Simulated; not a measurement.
# Ag₂HgI₄ seen along its three axes

Ag₂HgI₄ in the tetragonal space group I4̄2m, a = 6.604 Å and c = 13.017 Å. Cell and atoms were relaxed with PBE.

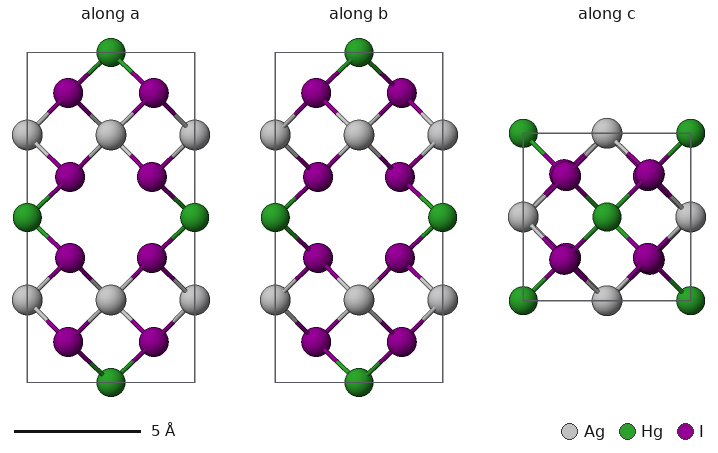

Down c the outline of the cell is a square, 6.60 Å on a side. The other two views show the cell's height c = 13.02 Å.

The structure is taken as given: this run doesn't tell whether it is the form that the compound takes at room conditions.

Run time: 61 s on 8 threads of Intel Xeon at 2.70GHz, shared host (cell relaxation, PBE, Ag2HgI4, 7 atoms, k-mesh 6×6×6, cutoff 420 eV).
